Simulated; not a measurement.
## Single-point calculation, with input and output: Mn2SbAs

Mn2SbAs (P3m1, 4 atoms in the cell), computed with DFT PBE, scalar-relativistic, plane waves, PAW, spin-polarised.

The structure derives from a Materials Project entry. Figures and captions count atoms from 1; the log counts them from 0 in places.

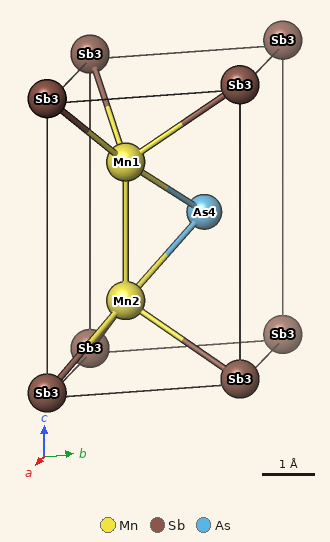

**Figure 1.** The structure (ball-and-stick view of the cell of the calculation, seen slightly off an axis; atoms are numbered from 1 in the order of the input). An atom can appear more than once, as a periodic image.

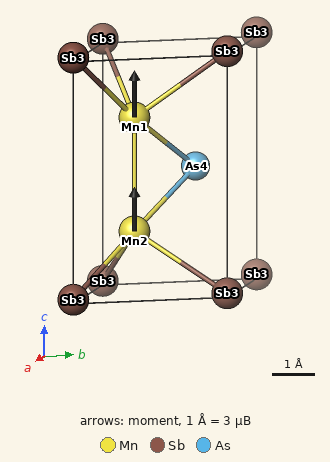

**Figure 2.** Magnetic moments of the sites as black arrows (ball-and-stick view of the cell of the calculation, seen slightly off an axis; atoms are numbered from 1 in the order of the input); small moments hardly show. The run is collinear, so the axis drawn is arbitrary. Site moments: Mn1 (3.44 μB); Mn2 (3.25 μB); As4 (−0.14 μB); Sb3 (−0.13 μB). They are counted near the atoms and needn't add up to the moment of the cell.

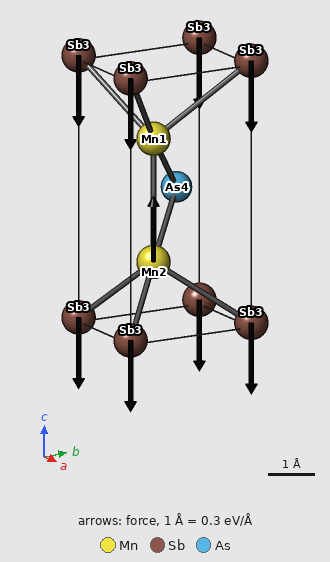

**Figure 3.** Forces on the atoms as black arrows (ball-and-stick view of the cell of the calculation, seen slightly off an axis; atoms are numbered from 1 in the order of the input); the smallest are left out. The largest act on Sb3 (0.49 eV/Å); Mn2 (0.45 eV/Å). The geometry is not a stationary point of this energy.

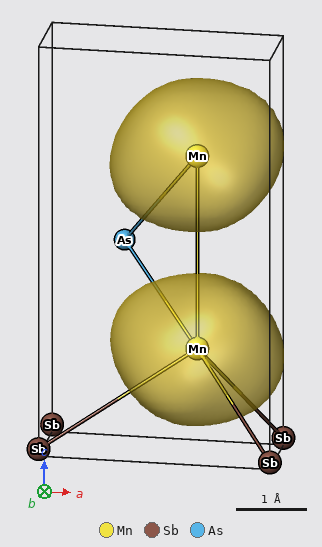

**Figure 4.** Isosurface of the spin density (up minus down) at +0.05 e/Å³ (yellow), seen at an oblique angle. Sticks mark near contacts. The outline is the cell set on symmetry axes. The cell of the calculation (4 atoms) carries 6.6 μB net. The fields are those of the smooth PAW valence density.

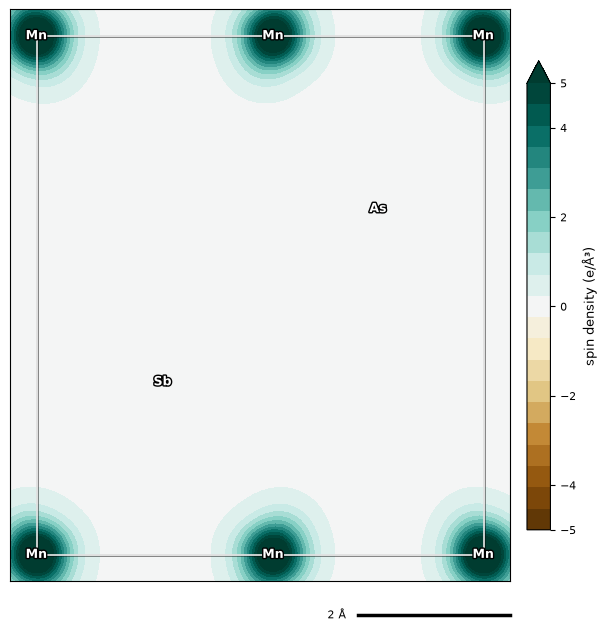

**Figure 5.** Magnetisation density (up minus down) on the (110) plane of the conventional cell. The cell of the calculation (4 atoms) carries 6.6 μB net.

The input that produced these results follows, with the program's output.

## Input file
```yaml
crystal:
  lattice:
    - [3.9324840275, 0.0, 0.0]
    - [-1.9662420138, 3.4056310678, 0.0]
    - [0.0, 0.0, 5.86765346]
  atoms:
    - { symbol: Mn, position: [0.66666667, 0.33333333, 0.73526129], spin: 3.36 }
    - { symbol: Mn, position: [0.66666667, 0.33333333, 0.26473871], spin: 3.36 }
    - { symbol: Sb, position: [0.0, 0.0, 0.0170425879], spin: -0.13 }
    - { symbol: As, position: [0.33333333, 0.66666667, 0.5], spin: -0.14 }
magnetization:
  spin_polarized: true
basis:
  ecutwfc: 420
  fft_grid_basis: typed
kpoints:
  mp_grid: { grid: [12, 12, 6] }
hamiltonian:
  xc: pbe
  pseudopotentials: { kind: paw }
scf:
  occupations: { method: gaussian, width: 0.05 }
output:
  forces: true
  stress: true
  eigenvalues: true
  bader: true
  write_density: true
  volumetric_format: npy
  populations: true
```

Launched with:
```bash
dft run input.yaml --threads 2 --pin off --max-ram 4096MiB --backend cpu --events-out ev --progress --plain --runs-dir out
```

## Output
```
Engine: dft, aarch64-unknown-linux-gnu
Pseudopotentials: kind: paw
Pseudopotential: Mn, paw, valence charge 15, recommended cutoff 420 eV (normal), Mn.paw
Pseudopotential: Sb, paw, valence charge 15, recommended cutoff 420 eV (normal), Sb.paw
Pseudopotential: As, paw, valence charge 15, recommended cutoff 420 eV (normal), As.paw
Functional definition: PBE
  parameter kappa = 0.804
  parameter beta = 0.06672455060314922
  exchange = pbe_x(kappa = kappa, mu = beta*pi^2/3)
  correlation = pbe_c(beta = beta)
Crystal: 4 atoms, lattice volume = 78.583 Å³
Basis set: ecut = 420 eV, 1543 PW (Γ), exchange–correlation on 54×54×80 points (8 copies of the dense FFT grid, shifted against one another)
Bands: 41, of which v1, the nominal top of the filled ones, is band 30 counted from 1 (29 counted from 0)
Symmetry: 6 space group operations
Space group: P3m1 (ITA 156), of the structure as read, at distance tolerance 4.3e-5 Å
Magnetic group: BNS 156.49 (UNI 1279), of the structure as read, at distance tolerance 4.3e-5 Å
k-points: 100 of 864 (time reversal used)
Non-local potential: Mn, projectors of the file, l = 0: 3, l = 1: 2, l = 2: 3, l = 3: 1
Non-local potential: Sb, projectors of the file, l = 0: 2, l = 1: 2, l = 2: 2, l = 3: 2
Non-local potential: As, projectors of the file, l = 0: 2, l = 1: 2, l = 2: 3, l = 3: 1
PAW form: soft (Blöchl's): semilocal exchange-correlation on the pseudo side does not see the compensation charge
PAW one-centre angular grid: Mn, 590 points (default); XC on 64 Gauss nodes
PAW one-centre angular grid: Sb, 590 points (default); XC on 64 Gauss nodes
PAW one-centre angular grid: As, 590 points (default); XC on 64 Gauss nodes
Initial density: superposition of atomic densities (chi_scale 0.1, normalization cell)
Starting moments: Σ|m| = 6.99 μB on 4 of 4 sites
Initial wavefunctions: pseudopotential atomic-orbital guess
Functional: x = pbe(κ = 0.804, μ = 0.2195149727645171), c = pbe(β = 0.06672455060314922)
iter 1 solved again at ethr=8.68e-4 eV; its pass at ethr=3.10e-3 eV (dr2=5.21e-1 eV) is discarded
SCF iter   1: F=—  HF=-19136.338256 eV  |F-HF|=—  |Δ(HF+E_count)|=         —  Δρ=2.54e-2 (↑2.54e-2 ↓2.05e-2)  dr2=5.25e-1  dr2_m=2.89e-1  M=6.555 μB ∫|m|=7.332 μB  β_m=0.30  ethr=8.68e-4  ⟨swp⟩=1.2  Hψ=41087  notcnv=0
Mixer restart at iter 1: flushing history
preconditioner: auto → Kerker (q_TF=auto, 2.608 Å⁻¹)  [metal: Δε(μ)=0.008 eV  Ē_g=7.589 eV  σ=0.050 eV  W_gap=0.09  n_scr=22 (ndim 8)  ℏωp=20.5 eV  f_vac=0.000  D(μ)=2.84/eV (n_scr^D=22)]
spin=Collinear: Kerker preconditioning applied to the charge; magnetization (m = ρ↑ − ρ↓) channel mixes plain (no charge-response kernel on spin).
SCF iter   2: F=—  HF=-19137.265618 eV  |F-HF|=—  |Δ(HF+E_count)|=   9.27e-1  Δρ=2.06e-2 (↑2.06e-2 ↓1.47e-2)  dr2=4.54e-1  dr2_m=1.57e-1  M=6.551 μB ∫|m|=7.364 μB  β_m=0.65  ethr=8.68e-4  ⟨swp⟩=2.0  Hψ=10378  notcnv=0
SCF iter   3: F=—  HF=-19138.519990 eV  |F-HF|=—  |Δ(HF+E_count)|=    1.25e0  Δρ=9.16e-3 (↑9.16e-3 ↓4.46e-3)  dr2=8.20e-2  dr2_m=1.87e-2  M=6.465 μB ∫|m|=7.356 μB  β_m=0.64  ethr=7.56e-4  ⟨swp⟩=3.2  Hψ=18093  notcnv=0  defer=4
SCF iter   4: F=—  HF=-19138.505323 eV  |F-HF|=—  |Δ(HF+E_count)|=   1.47e-2  Δρ=2.94e-3 (↑2.94e-3 ↓2.65e-3)  dr2=5.69e-2  dr2_m=4.08e-4  M=6.509 μB ∫|m|=7.401 μB  β_m=0.71  ethr=1.37e-4  ⟨swp⟩=2.6  Hψ=17457  notcnv=0  defer=695
SCF iter   5: F=—  HF=-19138.498403 eV  |F-HF|=—  |Δ(HF+E_count)|=   6.92e-3  Δρ=2.18e-3 (↑1.79e-3 ↓2.18e-3)  dr2=1.16e-2  dr2_m=6.99e-4  M=6.549 μB ∫|m|=7.424 μB  β_m=0.79  ethr=9.48e-5  ⟨swp⟩=2.0  Hψ=10517  notcnv=0  defer=695
SCF iter   6: F=—  HF=-19138.499847 eV  |F-HF|=—  |Δ(HF+E_count)|=   1.44e-3  Δρ=1.70e-3 (↑1.27e-3 ↓1.70e-3)  dr2=5.53e-3  dr2_m=1.98e-4  M=6.573 μB ∫|m|=7.444 μB  β_m=0.85  ethr=1.94e-5  ⟨swp⟩=2.0  Hψ=14098  notcnv=0  defer=695
SCF iter   7: F=—  HF=-19138.499937 eV  |F-HF|=—  |Δ(HF+E_count)|=   9.00e-5  Δρ=1.06e-3 (↑1.06e-3 ↓3.40e-4)  dr2=1.07e-3  dr2_m=1.45e-4  M=6.600 μB ∫|m|=7.473 μB  β_m=0.78  ethr=9.21e-6  ⟨swp⟩=2.0  Hψ=15005  notcnv=0  defer=695
SCF iter   8: F=—  HF=-19138.499762 eV  |F-HF|=—  |Δ(HF+E_count)|=   1.76e-4  Δρ=1.65e-4 (↑1.50e-4 ↓1.65e-4)  dr2=1.13e-4  dr2_m=1.16e-6  M=6.600 μB ∫|m|=7.473 μB  β_m=0.73  ethr=1.79e-6  ⟨swp⟩=2.0  Hψ=14558  notcnv=0  defer=695
SCF iter   9: F=—  HF=-19138.499741 eV  |F-HF|=—  |Δ(HF+E_count)|=   2.05e-5  Δρ=1.48e-4 (↑8.84e-5 ↓1.48e-4)  dr2=5.41e-5  dr2_m=2.93e-6  M=6.600 μB ∫|m|=7.473 μB  β_m=0.86  ethr=1.89e-7  ⟨swp⟩=2.1  Hψ=12343  notcnv=0  defer=695
SCF iter  10: F=—  HF=-19138.499757 eV  |F-HF|=—  |Δ(HF+E_count)|=   1.55e-5  Δρ=6.78e-5 (↑3.20e-5 ↓6.78e-5)  dr2=9.20e-6  dr2_m=7.16e-7  M=6.598 μB ∫|m|=7.471 μB  β_m=0.85  ethr=9.02e-8  ⟨swp⟩=2.0  Hψ=10375  notcnv=0  defer=695
SCF iter  11: F=—  HF=-19144.964781 eV  |F-HF|=—  |Δ(HF+E_count)|=         —  Δρ=2.38e-1 (↑2.38e-1 ↓2.23e-1)  dr2=1.72e-1  dr2_m=3.82e1  M=1.350 μB ∫|m|=6.143 μB  β_m=1.00  ethr=1.53e-8  ⟨swp⟩=2.0  Hψ=11437  notcnv=0  defer=695
Mixer restart at iter 11: flushing history
SCF iter  12: F=—  HF=-19138.599505 eV  |F-HF|=—  |Δ(HF+E_count)|=    6.37e0  Δρ=5.80e-2 (↑1.85e-2 ↓5.80e-2)  dr2=1.13e0  dr2_m=1.02e0  M=0.681 μB ∫|m|=6.895 μB  β_m=0.85  ethr=8.33e-5  ⟨swp⟩=4.1  Hψ=19794  notcnv=1  defer=695
SCF iter  13: F=—  HF=-19138.531634 eV  |F-HF|=—  |Δ(HF+E_count)|=   6.79e-2  Δρ=2.82e-2 (↑2.16e-2 ↓2.82e-2)  dr2=1.45e0  dr2_m=1.19e-2  M=0.804 μB ∫|m|=6.840 μB  β_m=0.72  ethr=8.33e-5  ⟨swp⟩=4.6  Hψ=24537  notcnv=0  defer=793
SCF iter  14: F=—  HF=-19138.350104 eV  |F-HF|=—  |Δ(HF+E_count)|=   1.82e-1  Δρ=1.73e-2 (↑9.97e-3 ↓1.73e-2)  dr2=4.30e-2  dr2_m=1.28e-1  M=0.513 μB ∫|m|=7.041 μB  β_m=0.86  ethr=8.33e-5  ⟨swp⟩=4.4  Hψ=20729  notcnv=0  defer=822
SCF iter  15: F=—  HF=-19138.331656 eV  |F-HF|=—  |Δ(HF+E_count)|=   1.84e-2  Δρ=5.42e-3 (↑5.42e-3 ↓3.25e-3)  dr2=3.54e-2  dr2_m=6.17e-3  M=0.437 μB ∫|m|=7.123 μB  β_m=0.72  ethr=7.16e-5  ⟨swp⟩=2.8  Hψ=16218  notcnv=0  defer=819
SCF iter  16: F=—  HF=-19138.324374 eV  |F-HF|=—  |Δ(HF+E_count)|=   7.28e-3  Δρ=1.74e-3 (↑7.46e-4 ↓1.74e-3)  dr2=5.95e-3  dr2_m=7.24e-4  M=0.391 μB ∫|m|=7.127 μB  β_m=0.73  ethr=5.90e-5  ⟨swp⟩=2.0  Hψ=15097  notcnv=0  defer=818
SCF iter  17: F=—  HF=-19138.323400 eV  |F-HF|=—  |Δ(HF+E_count)|=         —  Δρ=4.85e-4 (↑4.69e-4 ↓4.85e-4)  dr2=5.25e-4  dr2_m=2.01e-6  M=0.402 μB ∫|m|=7.123 μB  ethr=9.91e-6  ⟨swp⟩=2.0  Hψ=10077  notcnv=0  defer=813
Mixer restart at iter 17: flushing history
SCF iter  18: F=—  HF=-19138.499758 eV  |F-HF|=—  |Δ(HF+E_count)|=         —  Δρ=2.70e-5 (↑2.70e-5 ↓2.23e-5)  dr2=1.91e-6  dr2_m=7.09e-8  M=6.597 μB ∫|m|=7.470 μB  β_m=0.73  ethr=1.53e-8  ⟨swp⟩=3.6  Hψ=21132  notcnv=0  defer=317
SCF iter  19: F=—  HF=-19138.499759 eV  |F-HF|=—  |Δ(HF+E_count)|=   2.64e-7  Δρ=2.62e-5 (↑2.62e-5 ↓1.05e-5)  dr2=3.85e-7  dr2_m=1.45e-7  M=6.597 μB ∫|m|=7.470 μB  β_m=0.64  ethr=3.18e-9  ⟨swp⟩=2.0  Hψ=15101  notcnv=0  defer=322
SCF iter  20: F=—  HF=-19138.499759 eV  |F-HF|=—  |Δ(HF+E_count)|=   2.38e-8  Δρ=6.23e-6 (↑6.19e-6 ↓6.23e-6)  dr2=1.27e-7  dr2_m=1.02e-8  M=6.597 μB ∫|m|=7.470 μB  β_m=0.82  ethr=6.42e-10  ⟨swp⟩=2.0  Hψ=13797  notcnv=0  defer=321
SCF iter  21: F=—  HF=-19138.499759 eV  |F-HF|=—  |Δ(HF+E_count)|=   8.95e-8  Δρ=3.99e-6 (↑3.99e-6 ↓3.78e-6)  dr2=5.06e-8  dr2_m=4.89e-10  M=6.597 μB ∫|m|=7.470 μB  β_m=0.91  ethr=2.11e-10  ⟨swp⟩=2.1  Hψ=10206  notcnv=0  defer=321
SCF iter  22: F=-19138.499759 eV  HF=-19138.499759 eV  |F-HF|=8.44e-8  |Δ(HF+E_count)|=   2.20e-8  Δρ=4.82e-6 (↑4.72e-6 ↓4.82e-6)  dr2=8.96e-8  dr2_m=5.33e-10  M=6.597 μB ∫|m|=7.470 μB  ethr=8.43e-11  ⟨swp⟩=6.6  Hψ=35879  notcnv=0
SCF 1 converged in 22 iterations: F = -19138.499759 eV  dr2 = 8.96e-8
  greatest PAW one-centre occupation: 1.002 electrons in one spin orbital (limit 2), on the Mn atom at site 0 (counted from 0), in its partial waves of l = 1
SCF converged after 22 iterations
Magnetization: 6.5969 μB (33.2984 up, 26.7016 down)
Absolute magnetization: 7.4741 μB (∫|ρ↑−ρ↓|, with the PAW one-centre terms)
Spin contamination: 0.3153 ħ² per cell (⟨S²⟩ above its minimum at these occupations)
Per-site moments (μB) at R_I (Å): [(3.44184143856656, 1.0960709461920484), (3.2534105100852897, 1.0960709461920484), (-0.1253554026204333, 1.112004464335849), (-0.13520424838863043, 1.0960709461920484)]
Free energy (F): -19138.499759 eV
Harris-Foulkes:  -19138.499759 eV  (|F-HF|=8.44e-8)
Internal energy: -19138.495349 eV  (E = F + TS)
E sigma→0 (E₀):  -19138.497554 eV
Entropy (-TS):   -0.004409 eV (-1.102 meV/atom)
Fermi energy:    12.286169 eV
--- Per-component energies (eV) ---
  E_band       = -898.563705
  E_kinetic    = 914.825827
  E_local      = -7406.997452  (includes V_loc(G=0)·N_el)
  E_nonlocal   = 188.238937
  E_hartree    = 3372.048936
  E_xc         = -441.810365
  E_vxc        = -462.337379  (∫ρ·V_xc dr)
  E_paw        = -9020.918516  (= ΣΔE_a)
  E_vpaw       = -876.383854  (= ΣTr[D̂ρ^β])
  E_aug_tail   = -0.000014  (compensation charges beyond the density's cutoff)
  E_ewald      = -6743.882703
  E_smearing   = -0.004409  (= −TS)
  E_closure    = 0.000000  (closes the sum)
  Σ components = -19138.499759   (vs F -19138.499759, Δ=0.00e0)
--- Forces (eV/Å), atoms counted from 1 ---
  atom   1  Mn     0.00000000     0.00000000     0.01699690
  atom   2  Mn     0.00000000    -0.00000000     0.44825624
  atom   3  Sb    -0.00000000     0.00000000    -0.48509623
  atom   4  As     0.00000000     0.00000000     0.01986472
  max |Σ_I F_I| component: 2.16e-5 eV/Å
--- Stress (GPa, compression-positive) ---
       -3.518517      -0.000000      -0.000000
       -0.000000      -3.518517       0.000000
       -0.000000       0.000000      -5.507770
  P = ⅓ Tr σ = -4.1816 GPa (-41.816 kbar)
--- Band table (eV; the first three rows and the last of 200) ---
  k-point 0 ↑: bands = ["-68.8825", "-68.7767", "-37.7133", "-37.7133", "-37.6179", "-37.6179", "-37.4932", "-37.3486", "-23.3561", "-23.3561", "-23.3527", "-23.3370", "-23.3370", "-16.5782", "-16.5782", "-16.5664", "-16.5664", "-16.5600", "-0.0027", "2.7039", "6.3441", "8.3346", "8.3346", "8.9942", "9.3713", "9.3713", "9.6106", "9.6106", "10.3552", "10.3552", "11.5980", "12.8592", "12.8592", "14.1424", "14.8970", "14.8970", "15.3522", "17.2786", "18.4387", "18.4387", "20.5878"]
  k-point 1 ↑: bands = ["-68.8825", "-68.7767", "-37.7132", "-37.7132", "-37.6179", "-37.6179", "-37.4911", "-37.3507", "-23.3561", "-23.3561", "-23.3527", "-23.3370", "-23.3370", "-16.5782", "-16.5782", "-16.5664", "-16.5664", "-16.5600", "0.0911", "2.3984", "6.8006", "8.4000", "8.4000", "9.0390", "9.4100", "9.4100", "9.5267", "9.5267", "10.2292", "10.2292", "11.4515", "13.0596", "13.0596", "13.4069", "14.8545", "14.8545", "15.7080", "17.6489", "18.3928", "18.3928", "19.9523"]
  k-point 2 ↑: bands = ["-68.8824", "-68.7767", "-37.7132", "-37.7132", "-37.6179", "-37.6179", "-37.4868", "-37.3552", "-23.3561", "-23.3561", "-23.3527", "-23.3370", "-23.3370", "-16.5783", "-16.5783", "-16.5664", "-16.5664", "-16.5600", "0.3442", "1.8121", "7.8078", "8.5798", "8.5798", "9.0900", "9.2958", "9.2958", "9.5173", "9.5173", "9.9923", "9.9923", "11.0894", "12.2855", "13.4760", "13.4760", "14.7285", "14.7285", "16.2878", "17.9892", "18.3644", "18.3644", "19.1239"]
  k-point 99 ↓: bands = ["-65.2540", "-65.1455", "-34.1047", "-34.1046", "-34.0367", "-33.9931", "-33.9930", "-33.9222", "-23.3762", "-23.3759", "-23.3759", "-23.3565", "-23.3564", "-16.6096", "-16.6093", "-16.5924", "-16.5920", "-16.5860", "1.6293", "3.1434", "7.7429", "7.7911", "8.0135", "8.2290", "10.5078", "10.6621", "12.6888", "12.7379", "12.9895", "13.0769", "13.3417", "13.5461", "13.6137", "13.8680", "15.8729", "16.3617", "17.8290", "18.4135", "18.4655", "19.9645", "20.9870"]
--- Löwdin populations: 4 sites ---
  site symbol       q [e]    m [muB]
     0     Mn     14.2907     3.6479
     1     Mn     14.3464     3.4426
     2     Sb     15.4149    -0.2853
     3     As     15.6319    -0.2240
  spilling = 0.005268 (of n_electrons = 60.000000)
--- Bader charges: 4 sites ---
  site symbol  charge [e]  shift [e]    m [muB]
     0     Mn      0.6219     0.0009     3.5826
     1     Mn      0.5605     0.0013     3.3810
     2     Sb     -0.4497     0.0009    -0.2057
     3     As     -0.7327     0.0013    -0.1610
  estimated error of the sums over rays = 7.0e-4 e
```

## Key numbers

- outcome: converged
- space group (tolerance 0.01 Å): P3m1 (156)
- electrons treated: 60
- free energy: −19138.4998 eV
- Fermi energy: 12.286 eV
- gap on the k-point mesh: none (metallic)
- net moment of the cell: 6.60 μB
- integrated absolute moment: 7.47 μB
- pressure: −4.18 GPa
- largest force (length of the vector): 0.485 eV/Å
- hardware: 2 threads of Arm Neoverse N1, 98 GiB of memory available, shared host
- wall time: 3 min (CPU time 5.8 min)
- peak memory: 0.89 GiB

## Notes

The program warns: the state was not tested for a lower one.
